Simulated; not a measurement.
## Single-point calculation of C2H4ClSi (charge +1)

C2H4ClSi, charge +1, computed with RKS PBE-D4/def2-TZVPP.

The geometry comes from this level: PBE0-D4/def2-TZVP.

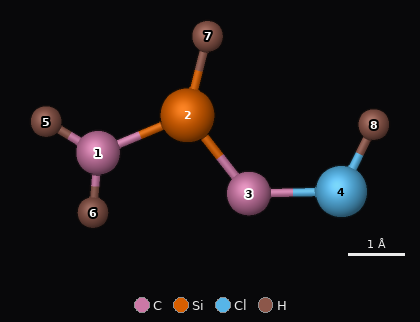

*The structure (ball-and-stick view, seen on its broad side; atoms are numbered from 1 in the order of the input).*

Bond lengths as drawn: Cl–H 1.35 Å, C–Cl 1.66 Å, C–H 1.09 Å, C–Si 1.74 to 1.79 Å and H–Si 1.47 Å.

**Input**
```yaml
crystal:
  periodic: [false, false, false]
  atoms:
    - {symbol: C, position_ang: [-0.379131, 1.377526, -0.238414]}
    - {symbol: Si, position_ang: [0.751187, 0.053657, -0.124620]}
    - {symbol: C, position_ang: [-0.221831, -1.333879, 0.439996]}
    - {symbol: Cl, position_ang: [0.330997, -2.875841, 0.730145]}
    - {symbol: H, position_ang: [-0.145977, 2.390882, -0.552699]}
    - {symbol: H, position_ang: [-1.415991, 1.185618, 0.024725]}
    - {symbol: H, position_ang: [2.193724, 0.083686, -0.429786]}
    - {symbol: H, position_ang: [1.639952, -3.108266, 0.520861]}
basis:
  gaussian: {orbitals: def2-TZVPP}
total_charge: 1
hamiltonian: {xc: pbe, dispersion: d4}
```

Machine: 2 threads of AMD EPYC, 23 GiB of memory available, shared host.

Launch command:
```bash
dft run in.yaml --threads 2 --pin off --events-out ev --progress --plain --max-ram 4352MiB
```

**Output**
```
Functional definition: PBE
  name "PBE"
  cite "Perdew, Burke & Ernzerhof, Phys. Rev. Lett. 77, 3865 (1996) doi:10.1103/PhysRevLett.77.3865"
  parent pbe
  parameter kappa = 0.804
  parameter beta = 0.06672455060314922
  exchange = pbe_x(kappa = kappa, mu = beta*pi^2/3)
  correlation = pbe_c(beta = beta)
1178 factors; their error is unknown
mean field evaluation 1: about -22483.4411 eV, gradient 1.1e2 eV
mean field evaluation 2: about -22145.6120 eV, gradient 2.9e2 eV
mean field evaluation 4: about -22496.2056 eV, gradient 6.7e1 eV
mean field evaluation 8: about -22515.2544 eV, gradient 1.5e0 eV
mean field evaluation 16: about -22515.2281 eV, gradient 2.9e-2 eV
mean field -22515.22810569 eV, -827.4193715142 hartree, gradient 2.6e-5 eV, S^2 0.000000; 1 other end points of the search recorded, 0 dependent functions left out
reference -22515.22814552 eV, -827.4193729782 hartree; 23, 23 occupied and 179, 179 virtual orbitals, 1178 factors
Total energy: -22515.38968112 eV, -827.4253093020 hartree
```

**Key numbers**

```csv
quantity,value
outcome,converged
total energy,−22515.3897 eV
mean-field energy,−22515.2281 eV
dispersion energy,−0.1615 eV
SCF solution under orbital rotations,stable
wall time,1.4 s (CPU time 2.5 s)
peak memory,0.23 GiB
```
